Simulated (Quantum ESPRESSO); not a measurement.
# Counting the atoms in a cell of LaS

LaS in the cubic space group Fm3̄m, with a = 5.819 Å. Cell and atoms were relaxed with vdW-DF in Quantum ESPRESSO.

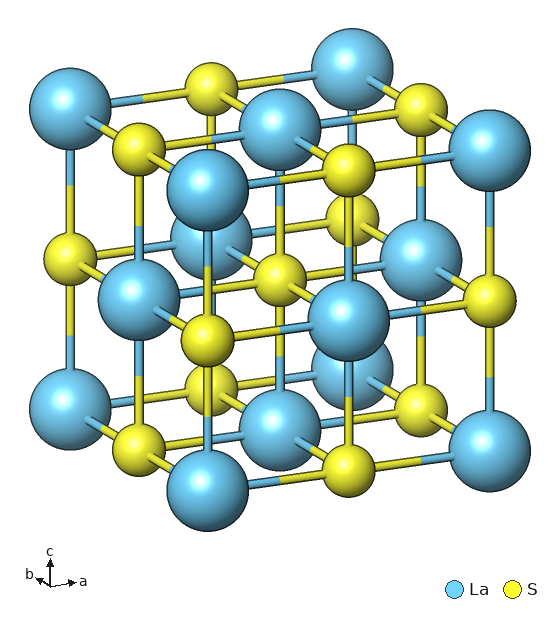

The picture shows more atoms than one cell owns: a corner is shared by eight cells, an edge by four and a face by two. That gives:

```
element        place  drawn  share of each  atoms
     La  at a corner      8            1/8      1
     La    on a face      6            1/2      3
      S   on an edge     12            1/4      3
      S       inside      1              1      1
```

So the cell holds 4 La and 4 S, which is four formula units of LaS.

Its volume is 197.03 Å³ and the atoms in it weigh 683.86 u, so the density is 683.86 × 1.6605 / 197.03 = 5.76 g/cm³.

The run (Quantum ESPRESSO's pw.x, cell relaxation, vdW-DF-cx, LaS, 2 atoms, k-mesh 10×10×10, cutoff 1496.6 eV) took 3.9 min on 8 MPI ranks of Arm Neoverse V1, shared host.

[This study's Quantum ESPRESSO runs used version 7.5.]
